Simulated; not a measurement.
# Soft modes of HgS

HgS (space group Fm3̄m, No. 225); a = 5.452 Å. The phonons were computed with PBEsol by density-functional perturbation theory on 4 × 4 × 4 wavevectors (a plane-wave cutoff of 420 eV and 16 × 16 × 16 k-points), at the computed lattice constants.

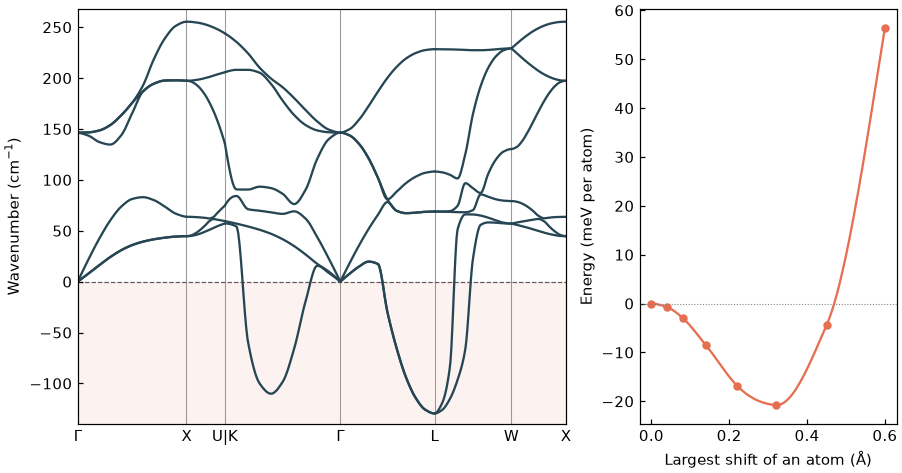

Imaginary frequencies are drawn below zero, as usual. Two branches dip below zero; the softest mode has 130i cm⁻¹, at L. A static lattice of this kind isn't a minimum of the energy with PBEsol: displacing the atoms along the softest mode lowers it. In it S has 100 % of the kinetic energy. The right-hand panel shows the energy as the atoms are moved along this pattern in the fixed cell: it falls to −20.8 meV per atom at a shift of about 0.32 Å and then rises again, one side of a double well. Interpolated over the whole Brillouin zone, roughly 7 % of the modes are imaginary. Vibrations at finite temperature, which this calculation leaves out, can still hold such a structure together.

The run (DFPT phonons, PBEsol, HgS, 2 atoms, k-mesh 16×16×16, cutoff 420 eV, q-mesh 4×4×4) took 9.9 min on 4 threads of Arm Neoverse V1, shared host.
